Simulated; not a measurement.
# Atomic motion in the optical modes of NbC

NbC, hexagonal, space group P6₃/mmc (No. 194). The arrows show how the atoms move in two of the vibrations at the zone centre; half a period later all arrows turn round. Modes computed with PBEsol by linear response (a plane-wave cutoff of 420 eV and 15 × 15 × 8 k-points), at the computed lattice constants.

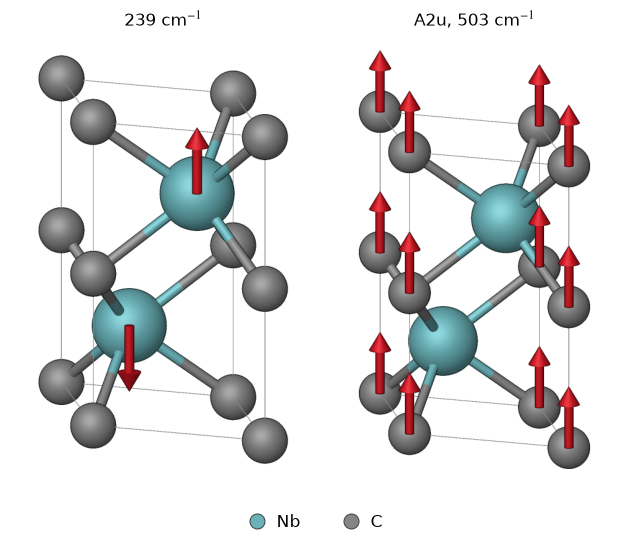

- The mode at 239 cm⁻¹: only Nb atoms move.
- The A2u mode at 503 cm⁻¹: C has 89 % of the kinetic energy.

NbC normally takes another structure (Fm3̄m).

Run time: 51 s on 4 threads of Arm Neoverse V2, shared host (DFPT phonons, PBEsol, NbC, 4 atoms, k-mesh 15×15×8, cutoff 420 eV).
